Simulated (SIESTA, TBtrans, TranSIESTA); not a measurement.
# H2 in line between two Pt chains (relaxed at zero bias, lead layers held): electron transport, part 3 of 4

The experiment to be met: platinum break junctions in hydrogen at 4.2 K show a sharp histogram peak just below 1 G0, assigned to one H2 molecule in the contact (Measurement of the conductance of a hydrogen molecule (2002), arXiv cond-mat/0208407). Aim: the current through H2 in line between two Pt chains (relaxed at zero bias, lead layers held) as the bias grows, with the potential solved under bias. The current runs along the third cell vector; the first and last atoms are layers of the leads.

SIESTA 5.4.2, TranSIESTA 5.4.2 and TBtrans 5.4.2; PBE, numerical atomic orbitals (DZP), PseudoDojo norm-conserving files converted to PSML; Green functions with half-infinite leads (the session's first sound run).

So far, conductance (G₀): step 5 (T(E) at 0 V, case first run) 0.940. Also open channels of the lead: step 5 4.00.

### Step 6. The open system under bias, bias -0.3 V

This step: PBE, numerical atomic orbitals (DZP), PseudoDojo norm-conserving files converted to PSML; open system by non-equilibrium Green functions (TranSIESTA 5.4.2).

The lower lead's level is set to -0.15 eV and the upper one's to +0.15 eV. The run starts from the density of the voltage before, since a large jump in bias often fails to converge.

DEV.fdf

```
SystemLabel DEV
NumberOfAtoms 14
NumberOfSpecies 2
%block ChemicalSpeciesLabel
  1 78 Pt
  2 1 H
%endblock ChemicalSpeciesLabel
LatticeConstant 1.0 Ang
%block LatticeVectors
  9.000000 0.000000 0.000000
  0.000000 9.000000 0.000000
  0.000000 0.000000 30.155600
%endblock LatticeVectors
AtomicCoordinatesFormat Ang
%block AtomicCoordinatesAndAtomicSpecies
  4.500000 4.500000 1.200000 1
  4.500000 4.500000 3.600000 1
  4.500000 4.500000 6.000000 1
  4.500000 4.500000 8.400000 1
  4.500000 4.500000 10.693269 1
  4.500000 4.500000 13.014258 1
  4.500000 4.500000 14.631070 2
  4.500000 4.500000 15.524540 2
  4.500000 4.500000 17.141349 1
  4.500000 4.500000 19.462319 1
  4.500000 4.500000 21.755600 1
  4.500000 4.500000 24.155600 1
  4.500000 4.500000 26.555600 1
  4.500000 4.500000 28.955600 1
%endblock AtomicCoordinatesAndAtomicSpecies
XC.Functional GGA
XC.Authors PBE
PAO.BasisSize DZP
PAO.EnergyShift 0.01 Ry
PAO.SplitNorm 0.15
Mesh.Cutoff 300 Ry
ElectronicTemperature 300 K
Spin non-polarized
MaxSCFIterations 120
SCF.MustConverge true
SCF.DM.Tolerance 0.002
SCF.H.Tolerance 0.03 eV
TS.SCF.DM.Tolerance 0.0001
TS.SCF.H.Tolerance 3.675e-04 Ry
SCF.Mixer.Method Pulay
SCF.Mixer.Weight 0.1
SCF.Mixer.History 4
WriteMullikenPop 1
%block kgrid.MonkhorstPack
  1 0 0 0.0
  0 1 0 0.0
  0 0 5 0.0
%endblock kgrid.MonkhorstPack
%block TS.Elecs
  Left
  Right
%endblock TS.Elecs
%block TS.Elec.Left
  HS ELEC.TSHS
  DM-init bulk
  chemical-potential Left
  semi-inf-direction -A3
  electrode-position 1
  bulk true
  Eta 0.0001 eV
  Out-of-core true
  tbt.Out-of-core false
%endblock TS.Elec.Left
%block TS.Elec.Right
  HS ELEC.TSHS
  DM-init bulk
  chemical-potential Right
  semi-inf-direction +A3
  electrode-position end -1
  bulk true
  Eta 0.0001 eV
  Out-of-core true
  tbt.Out-of-core false
%endblock TS.Elec.Right
%block TS.ChemPots
  Left
  Right
%endblock TS.ChemPots
%block TS.ChemPot.Left
  mu V/2
  contour.eq
    begin
      C-Left
      T-Left
    end
%endblock TS.ChemPot.Left
%block TS.Contour.C-Left
  part circle
  from -120.0 eV + V/2 to -10 kT + V/2
  points 40
  method g-legendre
%endblock TS.Contour.C-Left
%block TS.Contour.T-Left
  part tail
  from prev to inf
  points 10
  method g-fermi
%endblock TS.Contour.T-Left
%block TS.ChemPot.Right
  mu -V/2
  contour.eq
    begin
      C-Right
      T-Right
    end
%endblock TS.ChemPot.Right
%block TS.Contour.C-Right
  part circle
  from -120.0 eV - V/2 to -10 kT - V/2
  points 40
  method g-legendre
%endblock TS.Contour.C-Right
%block TS.Contour.T-Right
  part tail
  from prev to inf
  points 10
  method g-fermi
%endblock TS.Contour.T-Right
TS.Elecs.Neglect.Principal true
TS.Contours.Eq.Pole 2.5 eV
%block TS.Contours.nEq
  neq
%endblock TS.Contours.nEq
%block TS.Contour.nEq.neq
  part line
  from -|V|/2 - 5 kT to |V|/2 + 5 kT
  delta 0.02 eV
  method mid-rule
%endblock TS.Contour.nEq.neq
SaveElectrostaticPotential true
DM.UseSaveDM true
SolutionMethod transiesta
TS.Voltage -0.3 eV
TS.SCF.dQ.Converge false
TS.Contours.nEq.Eta 0.005 eV
```

On the command line:

```
$ OMP_NUM_THREADS=1 mpirun -n 4 siesta DEV.fdf > main.scf-0.3.out
```

The log of the run:

```text
[set-up: chosen lines alone; mixer, timer, moment and ruler lines and repeats of a warning are left out throughout]
                           *  WELCOME TO SIESTA  *
reinit: Reading from file DEV.fdf
reinit: System Label: DEV
Semicore shell(s) with  8 electrons included in the valence for Pt
# WARNING: This information might be incomplete!
siesta: System type = chain
initatomlists: Number of atoms, orbitals, and projectors:     14   238   394
redata: Spin configuration                          = none
redata: Mesh Cutoff                                 =   300.0000 Ry
redata: Max. number of SCF Iter                     =      120
Total number of electrons:   218.000000
siesta: k-grid: Number of k-points = 3
ts: Voltage                                         =   -0.3000 Volts
ts: Electronic temperature                          =  300.000000 K
ts: Solution method                                 =    BTD
ts:           >> Electrodes <<
ts: >> Left
ts:   Semi-infinite direction for electrode         = negative wrt. E3
ts:   Chemical shift                                =   -0.150000 eV
ts:   Electronic temperature                        =  300.000000 K
ts:   Bulk H, S in electrode region                 =    T
ts: >> Right
ts:   Semi-infinite direction for electrode         = positive wrt. E3
ts:   Chemical shift                                =    0.150000 eV
ts:   Electronic temperature                        =  300.000000 K
ts:   Bulk H, S in electrode region                 =    T
ts:            >> Residual contour <<
ts:    Number of poles                              =   16
ts:    Number of poles                              =   16
ts:          >> Equilibrium contour <<
ts:         >> non-Equilibrium contour <<
 Left principal cell is perfect!
 Right principal cell is perfect!
Attempting to read DM, EDM from TSDE file... Succeeded...
                     *  WELCOME TO TRANSIESTA  *
InitMesh: MESH = 96 x 96 x 320 = 2949120
InitMesh: Mesh cutoff (required, used) =   300.000   311.219 Ry
[...]
transiesta: Charge distribution, target =    218.00000
Total charge                  [Q]  :    218.01976
Device                        [D]  :     73.48428
Left                          [E1] :    71.23929
Left                 / device [C1] :     0.64810
Right                         [E2] :    71.23929
Right                / device [C2] :     0.64810
Other                         [O]  :      0.76071
Excess charge                [dQ]  :  1.97647E-02
ts-q:         D        E1        C1        E2        C2         dQ
ts-q:    73.521    71.239     0.626    71.239     0.641  0.273E-01
[...]
iscf     Eharris(eV)        E_KS(eV)     FreeEng(eV)     dDmax    Ef(eV) dHmax(eV)
ts-scf:    1   -52482.881918   -52485.061649   -52485.061649  0.086247 -5.204312  3.834804
ts-q:    73.041    71.239     0.622    71.239     0.664 -0.435E+00
ts-scf:    2   -52453.079170   -52476.104212   -52476.104212  0.204419 -5.204312 14.155232
ts-q:    74.063    71.239     0.632    71.239     0.643  0.578E+00
ts-scf:    3   -52490.540968   -52488.697548   -52488.697548  0.189179 -5.204312  5.086963
ts-q:    73.585    71.239     0.635    71.239     0.650  0.110E+00
ts-scf:    4   -52484.068304   -52486.621802   -52486.621802  0.056073 -5.204312  1.590894
ts-q:    73.552    71.239     0.635    71.239     0.650  0.770E-01
ts-scf:    5   -52486.381229   -52486.503390   -52486.503390  0.009763 -5.204312  1.009950
ts-q:    73.490    71.239     0.637    71.239     0.650  0.168E-01
ts-scf:    6   -52485.957037   -52486.242113   -52486.242113  0.018248 -5.204312  0.035513
ts-q:    73.492    71.239     0.638    71.239     0.650  0.183E-01
ts-scf:    7   -52486.259112   -52486.250505   -52486.250505  0.000866 -5.204312  0.017870
ts-q:    73.492    71.239     0.638    71.239     0.649  0.188E-01
ts-scf:    8   -52486.257943   -52486.254159   -52486.254159  0.001167 -5.204312  0.013384
ts-q:    73.492    71.239     0.638    71.239     0.649  0.188E-01
ts-scf:    9   -52486.251133   -52486.252642   -52486.252642  0.000817 -5.204312  0.009911
ts-q:    73.493    71.239     0.638    71.239     0.649  0.192E-01
ts-scf:   10   -52486.252454   -52486.252543   -52486.252543  0.001070 -5.204312  0.004189
ts-q:    73.493    71.239     0.638    71.239     0.649  0.190E-01
ts-scf:   11   -52486.249994   -52486.251278   -52486.251278  0.000096 -5.204312  0.002208
SCF Convergence by DM+H criterion
max |DM_out - DM_in|         :     0.0000963110
max |H_out - H_in|      (eV) :     0.0022080569
     Q(TS) - Q(dev)          :     0.0189849926
SCF cycle converged after 11 iterations
[...]
siesta: E_KS(eV) =           -42616.0832
[...]
Max    7.786729    constrained
[...]
Max    7.786729    constrained
[...]
transiesta: Charge distribution, target =    218.00000
Total charge                  [Q]  :    218.01898
Device                        [D]  :     73.49257
Left                          [E1] :    71.23929
Left                 / device [C1] :     0.63785
Right                         [E2] :    71.23929
Right                / device [C2] :     0.64929
Other                         [O]  :      0.76071
Excess charge                [dQ]  :  1.89850E-02
[...]
siesta: Final energy (eV):
siesta:  Band Struct. =   -7392.558938
siesta:       Kinetic =   12253.791270
siesta:       Hartree =   31176.946464
siesta:         Edftu =       0.000000
siesta:       Eso     =       0.000000
siesta:    Ext. field =       0.000000
siesta:         Exch. =   -7303.766532
siesta:         Corr. =    -455.533697
siesta:     Bulk bias =       0.000000
siesta:   Exch.-corr. =   -7759.300228
siesta:  Ion-electron =  -76441.604871
siesta:       Ion-ion =   -1845.915838
siesta:       Ekinion =       0.000000
siesta: D3 dispersion =       0.000000
siesta:         Total =  -42616.083203
ts:         E-dN  =       2.259649
ts:     Band Stru =   -2490.541003
ts:       Kinetic =    4114.102375
ts:      Ion-elec =  -78172.084051
ts:         Total =  -52486.251278
siesta:         Fermi =      -5.204312
siesta: Atomic forces (eV/Ang):
siesta:      1    0.000000    0.000000    0.121855
siesta:      2   -0.000000   -0.000000   -0.020168
siesta:      3    0.000000   -0.000000    0.687902
siesta:      4   -0.000000   -0.000000    5.051742
siesta:      5   -0.000000   -0.000000   -7.434895
siesta:      6    0.000000    0.000000   -0.372110
siesta:      7    0.000000   -0.000000    0.171344
siesta:      8   -0.000000    0.000000   -0.040575
siesta:      9   -0.000000   -0.000000    0.127546
siesta:     10    0.000000   -0.000000    7.786729
siesta:     11    0.000000   -0.000000   -5.344625
siesta:     12   -0.000000   -0.000000   -0.779108
siesta:     13    0.000000   -0.000000    0.010835
siesta:     14   -0.000000   -0.000000    0.128588
siesta: ----------------------------------------
siesta:    Tot    0.000000   -0.000000    0.095063
[...]
WARNING: BASIS_ENTHALPY and BASIS_HARRIS_ENTHALPY files are deprecated. They will be removed in future releases.
[...]
Mulliken Atomic Populations:
Atom #   charge [q] valence [e]  Species
     1     0.000000   18.000000  Pt
     2     0.000000   18.000000  Pt
     3    -0.004099   18.004099  Pt
     4     0.065532   17.934468  Pt
     5    -0.023547   18.023547  Pt
     6     0.131495   17.868505  Pt
     7    -0.163938    1.163938  H
     8    -0.163620    1.163620  H
     9     0.107991   17.892009  Pt
    10    -0.024513   18.024513  Pt
    11     0.060237   17.939763  Pt
    12    -0.004523   18.004523  Pt
    13    -0.000000   18.000000  Pt
    14    -0.000000   18.000000  Pt
--------------------
 Total    -0.018985
[...]
dhscf: Vacuum level (max, mean) =    0.311894    0.081499 eV
[...]
Job completed
Job completed
```

Elapsed: 10 s, on 4 MPI ranks of Arm Neoverse V2, shared host; peak memory 1 GiB.

Numbers from this step:

* excess charge of the open region: 0.019 e

Electrostatic, mean over the points within 1.5 Å of the atoms' projections. Table of potential energy less that at 0 V, bias -0.3 V by z:

| z (Å) | potential energy less that at 0 V, bias -0.3 V (eV) |
| --- | --- |
| 0 | -0.150 |
| 2 | -0.142 |
| 4 | -0.135 |
| 6 | -0.131 |
| 8 | -0.139 |
| 10 | -0.138 |
| 12 | -0.113 |
| 14 | -0.0829 |
| 16 | 0.0712 |
| 18 | 0.121 |
| 20 | 0.143 |
| 22 | 0.127 |
| 24 | 0.127 |
| 26 | 0.134 |
| 28 | 0.142 |
| 30 | 0.150 |

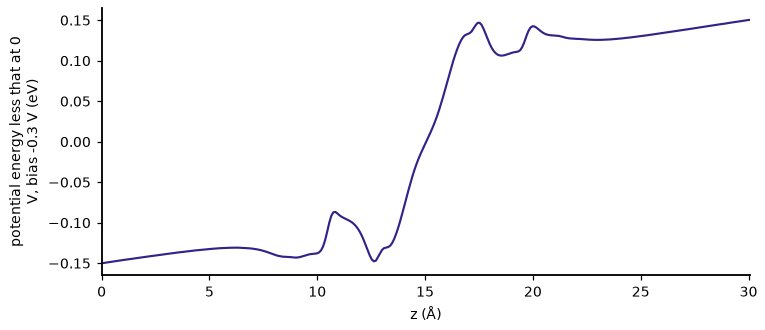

Potential energy less that at 0 V, bias -0.3 V against z.

The open region is not held to a fixed charge; it ends 0.019 electron over neutrality, which is small.

### Step 7. Transmission and current under bias, bias -0.3 V

This step: PBE, numerical atomic orbitals (DZP), PseudoDojo norm-conserving files converted to PSML; open system by non-equilibrium Green functions (TBtrans 5.4.2).

The transmission is formed anew from the Hamiltonian under bias, and the current is its integral weighted by the difference of the leads' Fermi functions.

TBT.fdf

```
TS.Voltage -0.3 eV
%block TBT.k
  1 0 0 0.0
  0 1 0 0.0
  0 0 1 0.0
%endblock TBT.k
%block TBT.Contour.line
  from -2.0125 eV to 2.0125 eV
  delta 0.025 eV
  method mid-rule
%endblock TBT.Contour.line
TBT.T.Bulk true
TBT.DOS.Gf true
TBT.T.Eig 3
TBT.Elecs.Eta 0.0001 eV
TBT.DOS.A true
TBT.Current.Orb true
%include DEV.fdf
```

On the command line:

```
$ OMP_NUM_THREADS=1 mpirun -n 4 tbtrans TBT.fdf > main.tbt-0.3.out
```

The log of the run:

```text
[set-up: chosen lines alone; mixer, timer, moment and ruler lines and repeats of a warning are left out throughout]
                           *  WELCOME TO TBtrans  *
reinit: Reading from file TBT.fdf
reinit: System Label: DEV
tbt: Number of transport k-points = 1
tbt: Electronic temperature (reference)             =  300.0000 K
tbt: Voltage                                        =   -0.3000 Volts
tbt:           >> Electrodes <<
tbt: >> Left
tbt:   Chemical shift                               =   -0.150000 eV
tbt:   Electronic temperature                       =  300.000000 K
tbt:   Electrode self-energy imaginary Eta          =  0.1000E-03 eV
tbt: >> Right
tbt:   Chemical shift                               =    0.150000 eV
tbt:   Electronic temperature                       =  300.000000 K
tbt:   Electrode self-energy imaginary Eta          =  0.1000E-03 eV
ts:              >> TBtrans contour <<
 Left principal cell is perfect!
 Right principal cell is perfect!
Region (6): [A]-device
  [ 5 -- 10 ]
  [ 1 -- 4 ]
  [ 5 -- 6 ]
  [ 11 -- 14 ]
  [ 9 -- 10 ]
Region (3): [TRI] device region
tbt: [memory] sum of electrode and sparse: 1.018 MB
tbt: Estimated file size of DEV.TBT.nc: 3.527 MB
[...]
Currents (ensure entire Fermi function window):
Left -> Right, V [V] / I [A]: -.300000     V / -.111407E-04 A
Left -> Right, V [V] / P [W]: -.300000     V / -.169662E-05 W
```

It took 2.5 s on 4 MPI ranks; peak memory 0.19 GiB.

This step gave:

```yaml
transmission_at_the_fermi_level: 0.9537
current: -2.23e-5 A, both spins
```

One spin; bias -0.3 V. Table of transmission by energy, zero at the mean Fermi level:

| energy (eV) | transmission |
| --- | --- |
| -2.0000 | 0.998 |
| -1.8250 | 1.02 |
| -1.7500 | 0.969 |
| -1.6000 | 0.999 |
| -1.5000 | 0.887 |
| -1.2500 | 1.04 |
| -1.0000 | 1.03 |
| -0.7500 | 1.01 |
| -0.5000 | 0.956 |
| -0.2500 | 0.921 |
| 0.0000 | 0.954 |
| 0.1750 | 1.06 |
| 0.2500 | 0.804 |
| 0.4500 | 1.01 |
| 0.5000 | 0.740 |
| 0.7500 | 0.845 |
| 1.0000 | 0.939 |
| 1.2500 | 0.982 |
| 1.5000 | 0.998 |
| 1.7500 | 1.000 |
| 2.0000 | 0.996 |

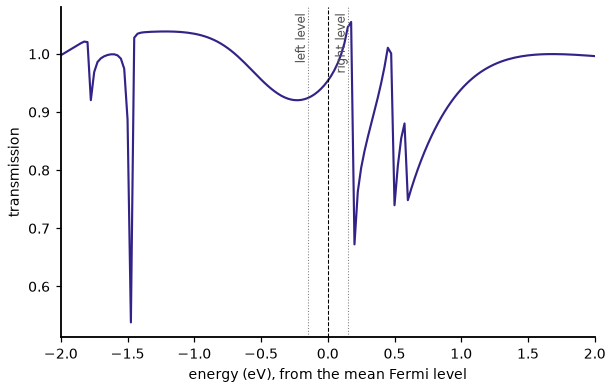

Transmission against energy.

The current is -22.3 μA for both spins, so I/V is 0.959 G0. TBtrans prints one spin, half of that. By hand: Landauer's sum over the window from -0.15 to 0.15 eV: T at five even points is 0.924, 0.935, 0.954, 0.984, 1.05, Simpson's rule gives a mean of 0.963, and I ≈ 77.48 µS × 0.963 × -0.3 V = -22.4 μA, with sharp Fermi edges.

### Step 8. The open system under bias, bias -0.6 V

This step: PBE, numerical atomic orbitals (DZP), PseudoDojo norm-conserving files converted to PSML; open system by non-equilibrium Green functions (TranSIESTA 5.4.2).

The bias moves on to -0.6 V from the last converged density.

Edit DEV.fdf of step 6 so:

```diff
@@ -137,3 +137,3 @@
 SolutionMethod transiesta
-TS.Voltage -0.3 eV
+TS.Voltage -0.6 eV
 TS.SCF.dQ.Converge false
```

On the command line:

```
$ OMP_NUM_THREADS=1 mpirun -n 4 siesta DEV.fdf > main.scf-0.6.out
```

The log of the run:

```text
[...]
initatomlists: Number of atoms, orbitals, and projectors:     14   238   394
siesta: k-grid: Number of k-points = 3
ts: Voltage                                         =   -0.6000 Volts
Attempting to read DM, EDM from TSDE file... Succeeded...
InitMesh: MESH = 96 x 96 x 320 = 2949120
[...]
iscf     Eharris(eV)        E_KS(eV)     FreeEng(eV)     dDmax    Ef(eV) dHmax(eV)
[...]
ts-scf:   11   -52486.375374   -52486.376693   -52486.376693  0.000670 -5.204312  0.010604
ts-q:    73.555    71.239     0.576    71.239     0.649  0.195E-01
[...]
ts-q:    73.555    71.239     0.576    71.239     0.649  0.191E-01
ts-scf:   14   -52486.386150   -52486.388868   -52486.388868  0.000076 -5.204312  0.003791
[...]
SCF Convergence by DM+H criterion
max |DM_out - DM_in|         :     0.0000760418
max |H_out - H_in|      (eV) :     0.0037911160
     Q(TS) - Q(dev)          :     0.0190898428
SCF cycle converged after 14 iterations
Total charge                  [Q]  :    218.01909
Excess charge                [dQ]  :  1.90898E-02
siesta:         Total =  -42616.220793
siesta:         Fermi =      -5.204312
dhscf: Vacuum level (max, mean) =    0.455633    0.101106 eV
Job completed
```

Run time: 12 s. Hardware: 4 MPI ranks; peak memory 1 GiB.

Electrostatic, mean over the points within 1.5 Å of the atoms' projections. Potential energy less that at 0 V, bias -0.6 V against z:

| z (Å) | potential energy less that at 0 V, bias -0.6 V (eV) |
| --- | --- |
| 0 | -0.300 |
| 2 | -0.288 |
| 4 | -0.279 |
| 6 | -0.284 |
| 8 | -0.367 |
| 10 | -0.202 |
| 12 | -0.176 |
| 14 | -0.134 |
| 16 | 0.162 |
| 18 | 0.258 |
| 20 | 0.292 |
| 22 | 0.266 |
| 24 | 0.265 |
| 26 | 0.275 |
| 28 | 0.288 |
| 30 | 0.301 |

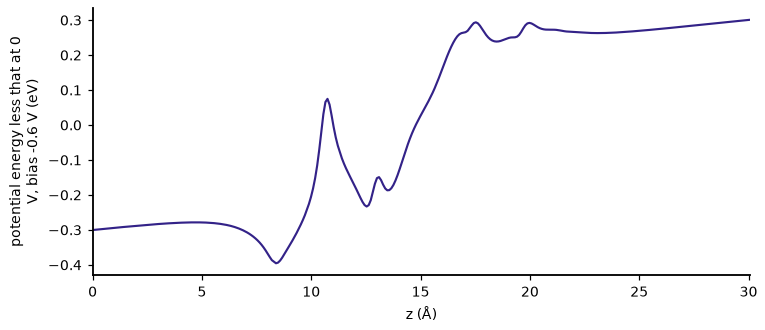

Potential energy less that at 0 V, bias -0.6 V, plotted against z.

The open region is not held to a fixed charge; it ends 0.019 electron over neutrality, which is small. Over a third of the bias falls in the electrode layers or within 2 Å of them; a longer scattering region was not tried.

### Step 9. Transmission and current under bias, bias -0.6 V

This step: PBE, numerical atomic orbitals (DZP), PseudoDojo norm-conserving files converted to PSML; open system by non-equilibrium Green functions (TBtrans 5.4.2).

Edit TBT.fdf of step 7 so:

```diff
@@ -1,2 +1,2 @@
-TS.Voltage -0.3 eV
+TS.Voltage -0.6 eV
 %block TBT.k
```

On the command line:

```
$ OMP_NUM_THREADS=1 mpirun -n 4 tbtrans TBT.fdf > main.tbt-0.6.out
```

The log of the run:

```text
[set-up: chosen lines alone; mixer, timer, moment and ruler lines and repeats of a warning are left out throughout]
                           *  WELCOME TO TBtrans  *
reinit: Reading from file TBT.fdf
reinit: System Label: DEV
tbt: Number of transport k-points = 1
tbt: Electronic temperature (reference)             =  300.0000 K
tbt: Voltage                                        =   -0.6000 Volts
tbt:           >> Electrodes <<
tbt: >> Left
tbt:   Chemical shift                               =   -0.300000 eV
tbt:   Electronic temperature                       =  300.000000 K
[...]
tbt:   Chemical shift                               =    0.300000 eV
tbt:   Electronic temperature                       =  300.000000 K
tbt:   Electrode self-energy imaginary Eta          =  0.1000E-03 eV
ts:              >> TBtrans contour <<
 Left principal cell is perfect!
 Right principal cell is perfect!
Region (6): [A]-device
  [ 5 -- 10 ]
  [ 1 -- 4 ]
  [ 5 -- 6 ]
  [ 11 -- 14 ]
  [ 9 -- 10 ]
Region (3): [TRI] device region
tbt: [memory] sum of electrode and sparse: 1.018 MB
tbt: Estimated file size of DEV.TBT.nc: 3.527 MB
[...]
Currents (ensure entire Fermi function window):
Left -> Right, V [V] / I [A]: -.600000     V / -.190096E-04 A
Left -> Right, V [V] / P [W]: -.600000     V / -.529680E-05 W
```

It took 2.5 s on 4 MPI ranks; peak memory 0.19 GiB.

One spin; bias -0.6 V. Table of transmission by energy, zero at the mean Fermi level:

| energy (eV) | transmission |
| --- | --- |
| -2.000 | 0.992 |
| -1.800 | 0.994 |
| -1.600 | 0.999 |
| -1.400 | 0.984 |
| -1.250 | 1.03 |
| -1.200 | 1.03 |
| -1.000 | 1.02 |
| -0.800 | 1.01 |
| -0.600 | 0.985 |
| -0.400 | 0.956 |
| -0.200 | 0.950 |
| 0.000 | 1.000 |
| 0.200 | 0.748 |
| 0.400 | 0.974 |
| 0.425 | 1.05 |
| 0.600 | 0.915 |
| 0.800 | 0.833 |
| 1.000 | 0.920 |
| 1.200 | 0.967 |
| 1.400 | 0.990 |
| 1.600 | 0.998 |
| 1.800 | 0.999 |
| 2.000 | 0.997 |

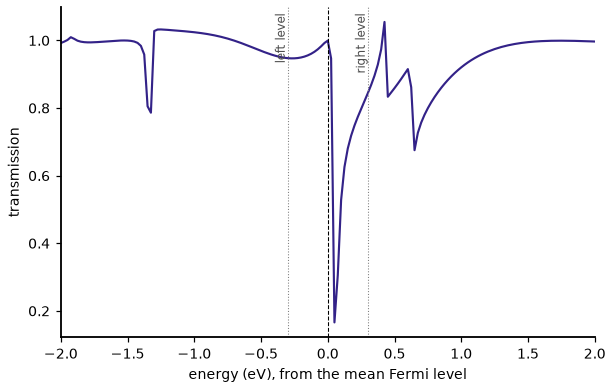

Transmission, plotted against energy.

The current is -38.0 μA for both spins, so I/V is 0.818 G0. TBtrans prints one spin, half of that.

(Part 3 of 4 ends here.)

[Logs are printed without paths, hosts, clocks, repeated set-up lines and the standing remarks that a program may print on its own settings, such as how far it seeks lower states.]

[Hosts, paths, dates, database ids (printed as entryN), source tags and the programs' standing remarks are cut or masked in the printed files.]

[The hand estimate by Mott's formula is printed only where it lies within 25 % of the full integral.]
